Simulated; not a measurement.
# La₂O₃: infrared lines

La₂O₃, trigonal, space group P3̄m1 (No. 164), a = 3.941 Å and c = 6.188 Å. The modes were computed with PBE by linear response, at the computed lattice constants. Each line is drawn with a width of 6 cm⁻¹, chosen for the plot; the lines are those of transverse modes, and the longitudinal ones of polar modes lie higher.

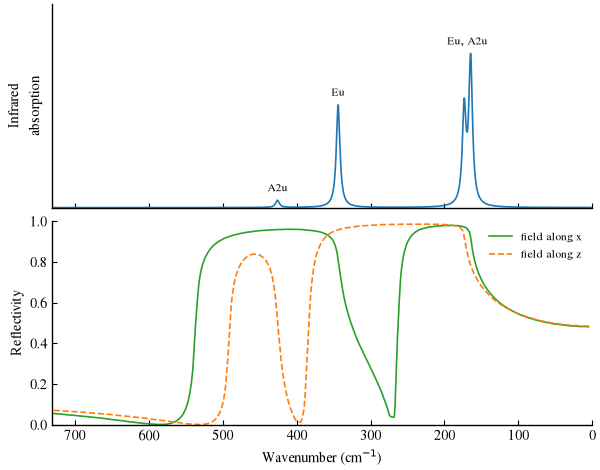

Of the 15 modes at the zone centre three are acoustic. The other 12 lie at eight frequencies. In the infrared spectrum the Eu mode at 164.6 cm⁻¹ is the strongest. With the field along x more than 80 % of the light is reflected from about 160 to 255 cm⁻¹ and from about 345 to 525 cm⁻¹: reststrahlen bands. The reflectivity treats each mode as an oscillator whose damping is assumed to be 2 % of its frequency.

| frequency (cm⁻¹) | modes | symmetry | infrared (strongest = 100) |
| --- | --- | --- | --- |
| 97.4 | 2 | Eg | 0 |
| 164.6 | 2 | Eu | 100 |
| 173.3 | 1 | A2u | 65 |
| 180.5 | 1 | A1g | 0 |
| 343.8 | 2 | Eu | 71 |
| 379.0 | 2 | Eg | 0 |
| 381.0 | 1 | A1g | 0 |
| 425.8 | 1 | A2u | 5.0 |

Measured cost: 3 min on 4 threads of Intel Xeon at 2.50GHz (Skylake/Cascade Lake), shared host (DFPT phonons, PBE, La2O3, 5 atoms, k-mesh 6×6×4, cutoff 420 eV).
